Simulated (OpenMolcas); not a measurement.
**Nb²⁺ among point charges: CASSCF levels and susceptibility**

Aim: the splitting of the states of Nb²⁺ in the field of 6 point charges, its lowest levels with spin-orbit coupling and its magnetic susceptibility.

Program: OpenMolcas 26.06. Level of theory: state-averaged CASSCF, spin-orbit coupling by RASSI with atomic mean-field integrals. These are calculated values, not measurements, unless marked.

1 further run of the same task is left out (it didn't finish).

## 1. The atom as given

```
Species                           : Nb²⁺ (niobium, Z = 41, 39 electrons)
Basis                             : ANO-RCC-VDZP [6s5p3d1f], 43 functions
Scalar Hamiltonian                : DKH2, point nucleus
Inactive shells                   : 1s 2s 2p 3s 3p 3d 4s 4p
Active space                      : 3 electrons in 5 orbitals (4d)
Some configurations of this space : 4d³
Orbitals                          : optimised for each spin and parity, averaged over all roots
```

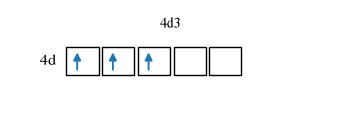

Occupation of the outer shells (arrows by Hund's rule).

The ion sits among 6 point charges of -1.7 e arranged as a tetragonal octahedron (D4h), 2.17 Å from the ion, with the axial distance 1.910 Å. The active orbitals were held to one l.

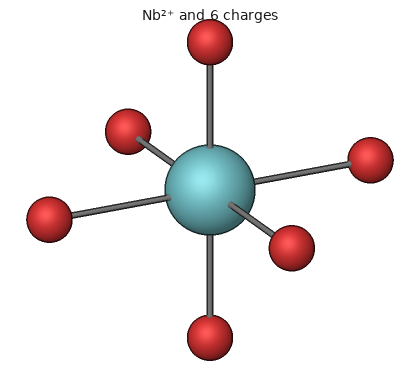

The ion and the point charges (red).

The work runs as a chain of OpenMolcas steps in one folder; each step below is one input file. Labels, J, g values, rates, χT and fits are worked out afterwards by a script from the matrices that RASSI stores. The input lists half of the charges; inversion (Group=XYZ) makes the rest.

## 2. One- and two-electron integrals

Input file a.inp:

```
&GATEWAY
Coord
1

Nb 0.0 0.0 0.0
Basis=ANO-RCC-VDZP
Group=XYZ
NoMove
AngMom=0.0 0.0 0.0
AMFI
XField
3 Angstrom 0
2.170000 0.000000 0.000000 -1.700000
0.000000 2.170000 0.000000 -1.700000
0.000000 0.000000 1.909600 -1.700000
&SEWARD
```

Launch:

```
$ OMP_NUM_THREADS=1 MOLCAS_MEM=1689 MOLCAS_PROJECT=a pymolcas a.inp > a.log
```

The log of the run:

```text
Basis set label: NB.ANO-RCC...6S5P3D1F.

      Electronic valence basis set:
      ------------------
      Associated Effective Charge  41.000000 au
      Associated Actual Charge     41.000000 au
      Nuclear Model: Point charge

      Shell  nPrim  nBasis  Cartesian Spherical Contaminant
         s      21       6        X
         p      18       5        X
         d      13       3                 X
         f       6       1                 X
                  Relativistic Douglas-Kroll-Hess integrals:
                    - DKH order of Hamiltonian: 2
                    - DKH order of Properties : 0
                  Atomic mean-field integrals
```

## 3. CASSCF: quartets of even parity, 10 roots

Input file a.inp:

```
&RASSCF
FileOrb=start.orb
Symmetry=1
Spin=4
nActEl=3 0 0
Inactive=9 9
Ras2=5 0
CIRoot=10 10 1
SDav=10
CIMx=300
Iter=120 100
PrWF=0.3
OrbListing=Nothing
MaxOrb=0
SupSym
1
15 4 5 6 7 8 10 11 12 13 14 17 18 19 20 21
0
>>> COPY $Project.JobIph JOB001
```

start.orb holds the contracted functions of the basis, ordered by shell, or the orbitals of the step before.

The log of the run:

```text
Wave function specifications:
      -----------------------------

      Number of closed shell electrons          36
      Number of electrons in active shells       3
      Max number of holes in RAS1 space          0
      Max nr of electrons in RAS3 space          0
      Number of inactive orbitals               18
      Number of active orbitals                  5
      Number of secondary orbitals              20
      Spin quantum number                      1.5
      State symmetry                             1
Orbital specifications:
      -----------------------

      Symmetry species                           1   2
                                                ag  au
      Frozen orbitals                            0   0
      Inactive orbitals                          9   9
      Active orbitals                            5   0
      RAS1 orbitals                              0   0
      RAS2 orbitals                              5   0
      RAS3 orbitals                              0   0
      Secondary orbitals                         7  13
      Deleted orbitals                           0   0
      Number of basis functions                 21  22
      Number of CSFs                            10
      Number of root(s) required                10
      Iter CI   SX   CI       RASSCF       Energy    max ROT     max BLB   max BLB  Level Ln srch  Step   QN
          iter iter root      energy       change     param      element    value   shift minimum  type update
 Nr of preliminary CI iterations:   1
      Total energies have been shifted. Add                -3000.00 au
        1   1    7    0  -821.30931703    0.00E+00   1.50E-01*   9  15 2 -1.08E-01*  0.22   0.00    SX    NO
        2   1    7    0  -821.33916775   -2.99E-02*  4.72E-02    8  14 2  2.22E-02*  0.22   0.00    SX    NO
        3   1    6    0  -821.34363935   -4.47E-03*  2.33E-02   12  19 1  9.52E-03*  0.20   0.00    SX    NO
        4   1    5    0  -821.34430609   -6.67E-04*  6.93E-03   12  19 1  2.63E-03*  0.20   0.00    SX    NO
        5   1    5    0  -821.34440304   -9.69E-05*  3.51E-03   12  19 1  1.19E-03*  0.20   1.51    LS   YES
        6   1    5    0  -821.34441567   -1.26E-05*  1.59E-03    8  14 2 -2.00E-03*  0.20   1.01    QN   YES
        7   1    5    0  -821.34441966   -3.99E-06*  3.74E-04    9  15 2  2.79E-04*  0.20   0.85    QN   YES
        8   1    4    0  -821.34441984   -1.76E-07*  5.50E-05    9  19 2 -3.36E-05   0.20   1.08    QN   YES
        9   1    3    0  -821.34441984   -5.38E-09   2.18E-05    8  14 2 -1.13E-05   0.20   1.31    QN   YES
      Convergence after  9 iterations
       10   1    3    0  -821.34441984   -4.99E-10   2.18E-05   10  17 1  1.54E-06   0.20   1.31    QN   YES
      Natural orbitals and occupation numbers for root  1
      sym 1:   1.000000   1.000000  -0.000000   1.000000  -0.000000
      Natural orbitals and occupation numbers for root  2
      sym 1:   0.992431   0.992431   0.007569   0.007569   1.000000
      Natural orbitals and occupation numbers for root  3
      sym 1:   0.992431   0.007569   0.007569   0.992431   1.000000
::    RASSCF root number  1 Total energy:  -3821.45516560
::    RASSCF root number  2 Total energy:  -3821.38950302
::    RASSCF root number  3 Total energy:  -3821.38950302
::    RASSCF root number  4 Total energy:  -3821.38748697
::    RASSCF root number  5 Total energy:  -3821.34655057
::    RASSCF root number  6 Total energy:  -3821.34655057
::    RASSCF root number  7 Total energy:  -3821.31453506
::    RASSCF root number  8 Total energy:  -3821.28033262
::    RASSCF root number  9 Total energy:  -3821.26728550
::    RASSCF root number 10 Total energy:  -3821.26728550
```

## 4. Reference wave functions, doublets of even parity, 40 roots

Input file a.inp:

```
&RASSCF
FileOrb=start.orb
Symmetry=1
Spin=2
nActEl=3 0 0
Inactive=9 9
Ras2=5 0
CIRoot=40 40 1
SDav=40
CIMx=300
Iter=120 100
PrWF=0.3
OrbListing=Nothing
MaxOrb=0
SupSym
1
15 4 5 6 7 8 10 11 12 13 14 17 18 19 20 21
0
>>> COPY $Project.JobIph JOB002
```

Launch:

```
$ OMP_NUM_THREADS=1 MOLCAS_MEM=1689 MOLCAS_PROJECT=a pymolcas a.inp > a.log
```

The log of the run:

```text
Wave function specifications:
      -----------------------------

      Number of closed shell electrons          36
      Number of electrons in active shells       3
      Max number of holes in RAS1 space          0
      Max nr of electrons in RAS3 space          0
      Number of inactive orbitals               18
      Number of active orbitals                  5
      Number of secondary orbitals              20
      Spin quantum number                      0.5
      State symmetry                             1
Orbital specifications:
      -----------------------

      Symmetry species                           1   2
                                                ag  au
      Frozen orbitals                            0   0
      Inactive orbitals                          9   9
      Active orbitals                            5   0
      RAS1 orbitals                              0   0
      RAS2 orbitals                              5   0
      RAS3 orbitals                              0   0
      Secondary orbitals                         7  13
      Deleted orbitals                           0   0
      Number of basis functions                 21  22
      Number of CSFs                            40
      Number of root(s) required                40
      Iter CI   SX   CI       RASSCF       Energy    max ROT     max BLB   max BLB  Level Ln srch  Step   QN
          iter iter root      energy       change     param      element    value   shift minimum  type update
 Nr of preliminary CI iterations:   1
      Total energies have been shifted. Add                -3000.00 au
        1   1    4    0  -821.27831795    0.00E+00  -2.11E-02   14  21 1 -8.40E-03*  0.16   0.00    SX    NO
        2   1    6    0  -821.27889738   -5.79E-04*  2.70E-03    7  13 2 -8.13E-03*  0.15   0.00    SX    NO
        3   1    5    0  -821.27895136   -5.40E-05*  2.21E-03    7  18 1  1.08E-03*  0.15   0.00    SX    NO
        4   1    5    0  -821.27895717   -5.81E-06*  4.41E-04    8  14 2 -8.77E-04*  0.15   0.00    SX    NO
        5   1    5    0  -821.27895784   -6.66E-07*  2.19E-04    9  15 2  1.58E-04*  0.15   0.81    QN   YES
        6   1    4    0  -821.27895793   -8.87E-08*  7.39E-05   12  19 1 -2.44E-05   0.15   1.14    QN   YES
        7   1    3    0  -821.27895793   -2.88E-09   8.61E-06   12  19 1 -2.46E-06   0.15   1.07    QN   YES
      Convergence after  7 iterations
        8   1    3    0  -821.27895793   -3.91E-11   8.61E-06   14  21 1  2.87E-07   0.15   1.07    QN   YES
      Natural orbitals and occupation numbers for root  1
      sym 1:   0.169451   1.824115   0.020376   0.984926   0.001132
      Natural orbitals and occupation numbers for root  2
      sym 1:   0.169451   1.824115   0.020376   0.984926   0.001132
      Natural orbitals and occupation numbers for root  3
      sym 1:   0.962857   1.029471   0.002205   0.962857   0.042609
::    RASSCF root number  1 Total energy:  -3821.41346073
::    RASSCF root number  2 Total energy:  -3821.41346073
::    RASSCF root number  3 Total energy:  -3821.40589539
::    RASSCF root number  4 Total energy:  -3821.40413891
::    RASSCF root number  5 Total energy:  -3821.40241816
::    RASSCF root number  6 Total energy:  -3821.37763629
::    RASSCF root number  7 Total energy:  -3821.37087663
::    RASSCF root number  8 Total energy:  -3821.37087663
::    RASSCF root number  9 Total energy:  -3821.34648155
::    RASSCF root number 10 Total energy:  -3821.34648155
::    RASSCF root number 11 Total energy:  -3821.33935088
::    RASSCF root number 12 Total energy:  -3821.33460267
::    RASSCF root number 13 Total energy:  -3821.33343708
::    RASSCF root number 14 Total energy:  -3821.33261327
::    RASSCF root number 15 Total energy:  -3821.32521571
::    RASSCF root number 16 Total energy:  -3821.32462938
::    RASSCF root number 17 Total energy:  -3821.32462938
::    RASSCF root number 18 Total energy:  -3821.30356482
::    RASSCF root number 19 Total energy:  -3821.30356482
::    RASSCF root number 20 Total energy:  -3821.29021305
::    RASSCF root number 21 Total energy:  -3821.28371328
::    RASSCF root number 22 Total energy:  -3821.28371328
::    RASSCF root number 23 Total energy:  -3821.26694544
::    RASSCF root number 24 Total energy:  -3821.25085566
::    RASSCF root number 25 Total energy:  -3821.24784285
::    RASSCF root number 26 Total energy:  -3821.24784285
::    RASSCF root number 27 Total energy:  -3821.24617888
::    RASSCF root number 28 Total energy:  -3821.24270496
::    RASSCF root number 29 Total energy:  -3821.22668357
::    RASSCF root number 30 Total energy:  -3821.22244036
```

(Part 1 of 2 ends here.)

Cost: the OpenMolcas run behind this took 9.7 s on one thread of Arm Neoverse V1. The host was shared with other jobs, which can slow a run.
